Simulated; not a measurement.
# Sc$_{6}$WO$_{12}$: field-gradient calculation (part 1 of 2)

The run: field-gradient calculation of Sc$_{6}$WO$_{12}$ (R-3, 19 atoms in the cell). Method and program: DFT, r2SCAN, plane-wave PAW, default files, scalar-relativistic, no spin polarisation.

It belongs to a series of runs on one base structure; here: functional r2SCAN at the relaxed positions. Figures and captions count atoms from 1; the log counts them from 0 in places.

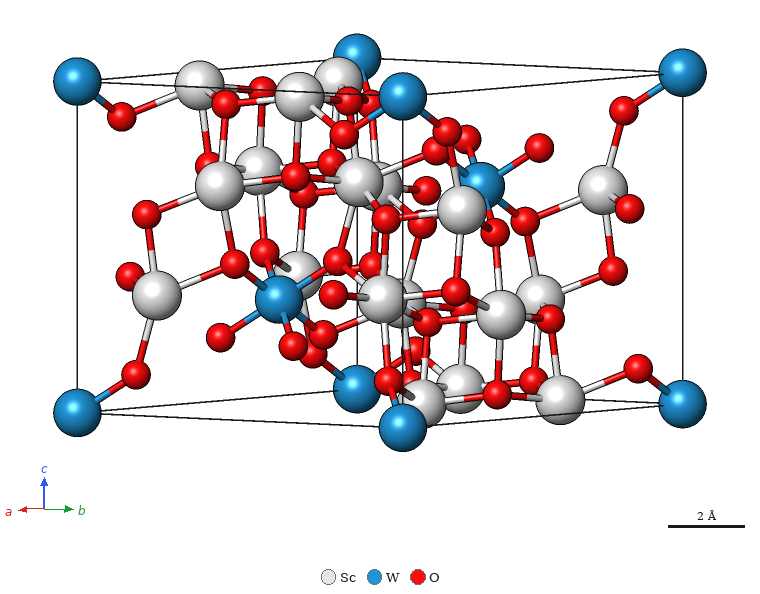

The input geometry (ball-and-stick view of the cell 3 times as large as that of the calculation, set on its symmetry axes, seen at an oblique angle). An atom can appear more than once, as a periodic image.

Input
```yaml
crystal:
  lattice:
    - [4.6605190348, 2.6907519193, 2.9401146974]
    - [-4.6605190348, 2.6907519193, 2.9401146974]
    - [0.0, -5.3815038386, 2.9401146974]
  atoms:
    - { symbol: Sc, position: [0.1447401099, 0.3298048029, 0.6103363638] }
    - { symbol: Sc, position: [0.6103363638, 0.1447401099, 0.3298048029] }
    - { symbol: Sc, position: [0.3298048029, 0.6103363638, 0.1447401099] }
    - { symbol: Sc, position: [0.8552598901, 0.6701951971, 0.3896636362] }
    - { symbol: Sc, position: [0.3896636362, 0.8552598901, 0.6701951971] }
    - { symbol: Sc, position: [0.6701951971, 0.3896636362, 0.8552598901] }
    - { symbol: W, position: [0.0, 0.0, 0.0] }
    - { symbol: O, position: [-0.0411978913, 0.0998947621, 0.3038143458] }
    - { symbol: O, position: [0.3038143458, -0.0411978913, 0.0998947621] }
    - { symbol: O, position: [0.0998947621, 0.3038143458, -0.0411978913] }
    - { symbol: O, position: [1.0411978913, 0.9001052379, 0.6961856542] }
    - { symbol: O, position: [0.6961856542, 1.0411978913, 0.9001052379] }
    - { symbol: O, position: [0.9001052379, 0.6961856542, 1.0411978913] }
    - { symbol: O, position: [0.4123749571, 0.582094881, 0.8220597654] }
    - { symbol: O, position: [0.8220597654, 0.4123749571, 0.582094881] }
    - { symbol: O, position: [0.582094881, 0.8220597654, 0.4123749571] }
    - { symbol: O, position: [0.5876250429, 0.417905119, 0.1779402346] }
    - { symbol: O, position: [0.1779402346, 0.5876250429, 0.417905119] }
    - { symbol: O, position: [0.417905119, 0.1779402346, 0.5876250429] }
kpoints:
  mp_grid: { grid: [4, 4, 4] }
scf:
  occupations: { method: fermi_dirac, width: 0.02 }
hamiltonian:
  xc: r2scan
  pseudopotentials: { kind: paw }
output:
  forces: true
  stress: true
  populations: true
  efg:
    quadrupole_moments_barn: { Sc: -0.22, O: -0.02558 }
    contact_densities: true
```

Hardware: 2 threads of Intel Xeon @ 2.50GHz (Skylake/Cascade Lake), 189 GiB of memory available, shared host.

Run as:
```bash
dft run input.yaml --threads 2 --pin off --max-ram 5120MiB --backend cpu --events-out ev --progress --plain --runs-dir out
```

The program's output
```
W: output.efg is read without spin–orbit coupling, which moves field gradients at and beside such atoms by some per cent and up to a factor of two; PAW files take it under magnetization.noncollinear and magnetization.spin_orbit
Engine: dft, x86_64-unknown-linux-gnu
Pseudopotentials: kind: paw
Pseudopotential: Sc, paw, valence charge 11, recommended cutoff 500 eV (meta_gga), Sc.paw
Pseudopotential: W, paw, valence charge 14, recommended cutoff 500 eV (meta_gga), W.paw
Pseudopotential: O, paw, valence charge 6, recommended cutoff 500 eV (meta_gga), O.paw
Functional definition: r2SCAN
  parameter k0 = 0.174
  parameter k1 = 0.065
  parameter a1 = 4.9479
  exchange = r2scan_x(k0 = k0, k1 = k1, a1 = a1)
  correlation = r2scan_c
Crystal: 19 atoms, lattice volume = 221.220 Å³
Basis set: ecut = 500 eV, 5633 PW (Γ), exchange–correlation on 180×180×180 points (64 copies of the dense FFT grid, shifted against one another)
Bands: 95, of which v1, the nominal top of the filled ones, is band 76 counted from 1 (75 counted from 0)
Symmetry: 6 space group operations
Space group: R-3 (ITA 148), of the structure as read, at distance tolerance 6.0e-5 Å
k-points: 14 of 64
Non-local potential: Sc, projectors of the file, l = 0: 3, l = 1: 2, l = 2: 3, l = 3: 1
Non-local potential: W, projectors of the file, l = 0: 3, l = 1: 2, l = 2: 2, l = 3: 1
Non-local potential: O, projectors of the file, l = 0: 2, l = 1: 2, l = 2: 1
PAW form: soft (Blöchl's): semilocal exchange-correlation on the pseudo side does not see the compensation charge
PAW frozen core: Sc, regenerated for the run's functional (the file was generated under x = pbe(κ = 0.804, μ = 0.2195149727645171), c = pbe(β = 0.06672455060314922))
PAW frozen core: W, regenerated for the run's functional (the file was generated under x = pbe(κ = 0.804, μ = 0.2195149727645171), c = pbe(β = 0.06672455060314922))
PAW frozen core: O, regenerated for the run's functional (the file was generated under x = pbe(κ = 0.804, μ = 0.2195149727645171), c = pbe(β = 0.06672455060314922))
PAW one-centre angular grid: Sc, 590 points (default); XC on 160 Gauss nodes
PAW one-centre angular grid: W, 590 points (default); XC on 160 Gauss nodes
PAW one-centre angular grid: O, 302 points (default); XC on 160 Gauss nodes
Initial density: superposition of atomic densities (neutral atoms: chi_scale 0, normalization atom), corrected by the library's trained network
Initial wavefunctions: pseudopotential atomic-orbital guess
Functional: x = r2scan, c = r2scan; τ floored in thin density (d = 2e-4 eV/Å³)
SCF iter   1: F=—  HF=-30099.977101 eV  |F-HF|=—  |Δ(HF+E_count)|=         —  Δρ=1.67e-2  dr2=7.48e-1  dr2_τ=1.03e0  ethr=1.77e-3  ⟨swp⟩=5.0  Hψ=4509  notcnv=0  defer=95
preconditioner: auto → Resta (q_TF=auto, 2.563 Å⁻¹)  ε∞=3.7  [insulator: Δε(μ)=3.865 eV  Ē_g=17.388 eV  σ=0.020 eV  W_gap=1.00  n_scr=74 (ndim 8)  ℏωp=28.7 eV  f_vac=0.027  D(μ)=0.00/eV (n_scr^D=0)  ε∞_Penn≈3.7]
SCF iter   2: F=—  HF=-30100.302625 eV  |F-HF|=—  |Δ(HF+E_count)|=   3.26e-1  Δρ=7.30e-3  dr2=4.82e-2  dr2_τ=3.42e-2  ethr=4.92e-4  ⟨swp⟩=2.0  Hψ=2252  notcnv=0  defer=193
SCF iter   3: F=—  HF=-30100.298552 eV  |F-HF|=—  |Δ(HF+E_count)|=   4.07e-3  Δρ=3.13e-3  dr2=1.29e-2  dr2_τ=1.35e-3  ethr=3.17e-5  ⟨swp⟩=2.0  Hψ=1851  notcnv=0  defer=193
SCF iter   4: F=—  HF=-30100.297902 eV  |F-HF|=—  |Δ(HF+E_count)|=   6.50e-4  Δρ=8.46e-4  dr2=1.13e-3  dr2_τ=3.41e-4  ethr=8.49e-6  ⟨swp⟩=2.9  Hψ=2210  notcnv=0  defer=193
SCF iter   5: F=—  HF=-30100.297942 eV  |F-HF|=—  |Δ(HF+E_count)|=   4.01e-5  Δρ=3.13e-4  dr2=1.59e-4  dr2_τ=3.75e-5  ethr=7.41e-7  ⟨swp⟩=2.0  Hψ=1809  notcnv=0  defer=193
SCF iter   6: F=—  HF=-30100.297957 eV  |F-HF|=—  |Δ(HF+E_count)|=   1.49e-5  Δρ=7.28e-5  dr2=1.16e-5  dr2_τ=1.11e-6  ethr=1.05e-7  ⟨swp⟩=2.0  Hψ=1650  notcnv=0  defer=193
SCF iter   7: F=—  HF=-30100.297813 eV  |F-HF|=—  |Δ(HF+E_count)|=   1.44e-4  Δρ=2.38e-5  dr2=1.49e-6  dr2_τ=1.07e-7  ethr=7.65e-9  ⟨swp⟩=2.0  Hψ=1835  notcnv=0  defer=193
SCF iter   8: F=-30100.297813 eV  HF=-30100.297813 eV  |F-HF|=4.44e-8  |Δ(HF+E_count)|=   5.79e-8  Δρ=5.75e-6  dr2=8.42e-8  dr2_τ=2.89e-9  ethr=6.58e-11  ⟨swp⟩=10.6  Hψ=6310  notcnv=0
SCF 1 converged in 8 iterations: F = -30100.297813 eV  dr2 = 8.42e-8
  greatest PAW one-centre occupation: 0.999 electrons in one spin orbital (limit 2), on the W atom at site 6 (counted from 0), in its partial waves of l = 0
SCF converged after 8 iterations
Free energy (F): -30100.297813 eV
Harris-Foulkes:  -30100.297813 eV  (|F-HF|=4.44e-8)
Internal energy: -30100.297813 eV  (E = F + TS)
E sigma→0 (E₀):  -30100.297813 eV
Fermi energy:    10.097000 eV
--- Per-component energies (eV) ---
  E_band       = -1246.840468
  E_kinetic    = 4142.987077
  E_local      = -9344.880839  (includes V_loc(G=0)·N_el)
  E_nonlocal   = 1025.165583
  E_hartree    = 3232.351220
  E_xc         = -1746.910112
  E_vxc        = -2400.335576  (∫ρ·V_xc dr)
  E_paw        = -16285.378660  (= ΣΔE_a)
  E_vpaw       = -1286.627326  (= ΣTr[D̂ρ^β])
  E_aug_tail   = 0.012483  (compensation charges beyond the density's cutoff)
  E_vtau       = 152.123754  (kinetic-family band-sum trace: ∫τ·v_τ [+ j·A + Jᵃ·Aᵃ] dr)
  E_ewald      = -11121.242373
  E_core_change = -2.402191  (= ΣΔE_core)
  E_smearing   = -0.000000  (= −TS)
  E_closure    = -0.000000  (closes the sum)
  Σ components = -30100.297813   (vs F -30100.297813, Δ=0.00e0)
--- Forces (eV/Å), atoms counted from 1 ---
  atom   1  Sc     0.00109973     0.02348655    -0.02038605
  atom   2  Sc    -0.02088981    -0.01079088    -0.02038605
  atom   3  Sc     0.01979008    -0.01269567    -0.02038605
  atom   4  Sc    -0.00109973    -0.02348655     0.02038605
  atom   5  Sc     0.02088981     0.01079088     0.02038605
  atom   6  Sc    -0.01979008     0.01269567     0.02038605
  atom   7  W      0.00000000     0.00000000     0.00000000
  atom   8  O      0.08695452     0.20022595    -0.18551264
  atom   9  O     -0.21687802    -0.02480816    -0.18551264
  atom  10  O      0.12992350    -0.17541780    -0.18551264
  atom  11  O     -0.08695452    -0.20022595     0.18551264
  atom  12  O      0.21687802     0.02480816     0.18551264
  atom  13  O     -0.12992350     0.17541780     0.18551264
  atom  14  O     -0.01983327    -0.01817450    -0.01859654
  atom  15  O      0.02565621    -0.00808886    -0.01859654
  atom  16  O     -0.00582295     0.02626336    -0.01859654
  atom  17  O      0.01983327     0.01817450     0.01859654
  atom  18  O     -0.02565621     0.00808886     0.01859654
  atom  19  O      0.00582295    -0.02626336     0.01859654
  max |Σ_I F_I| component: 5.46e-17 eV/Å
--- Stress (GPa, compression-positive) ---
       -5.018840       0.000000      -0.000000
       -0.000000      -5.018840       0.000000
       -0.000000       0.000000      -5.553033
  P = ⅓ Tr σ = -5.1969 GPa (-51.969 kbar)
```

Run time: the run behind this (19 atoms in its input) took 54 s of wall time on 2 threads of Intel Xeon at 2.5 GHz (Skylake/Cascade Lake). The machine was shared, so the time is rough. The program was a development build.
